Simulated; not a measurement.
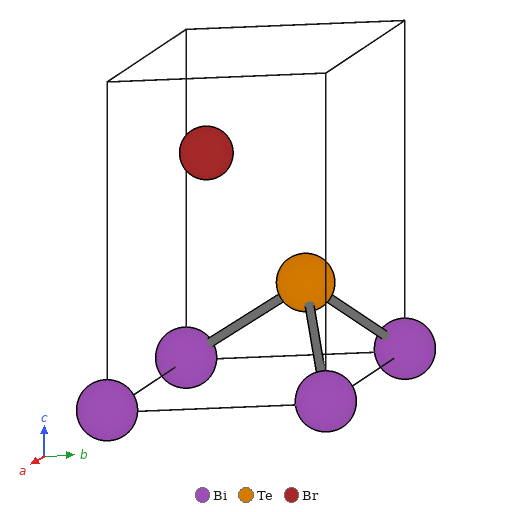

System: BiTeBr, space group P3m1 (No. 156). The picture shows the cell.

Starting cell:
```xyz
3
Lattice="4.2843 0.0000 0.0000 -2.1421 3.7103 0.0000 0.0000 0.0000 6.6097" Properties=species:S:1:pos:R:3 pbc="T T T"
Bi    0.0000    0.0000    0.0471
Te    0.0000    2.4735    1.7810
Br    2.1421    1.2368    4.7816
```

Method: Born effective charges by linear response at the zone centre, in units of the proton charge, Cartesian axes of the given cell; DFT, r2SCAN, plane waves, PAW. Level: r2SCAN, no spin polarisation.

periodic directions 3; potentials PAW; wave cutoff 500 eV; k mesh 6×6×4.

Predict the mean Born effective charge of each atom. The cases: Bi; Te; Br.

The largest in size is that of Bi, 3.96 e, and the charges add up to 0.00 e. Bi is the most anisotropic: its diagonal components run from 1.76 to 5.07 e.

| atom | mean Born effective charge (e) | Born charge xx (e) | Born charge zz (e) |
| --- | --- | --- | --- |
| Bi | 3.96 | 5.065 | 1.764 |
| Te | −1.45 | −2.205 | 0.046 |
| Br | −2.51 | −2.860 | −1.810 |

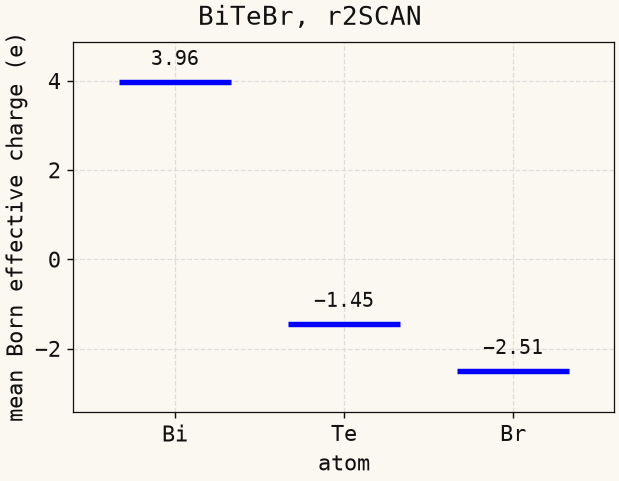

The run behind this (3 atoms in its input) took 2.1 min of wall time on 2 threads of AMD EPYC 7R13 (Zen 3), with a peak memory of 1.6 GiB. Launch command: `dft run input.yaml --threads 2 --pin off --max-ram 29491MiB --backend cpu --events-out ev --progress --plain --runs-dir out`. The host was shared, so the time is rough. The program was a development build.
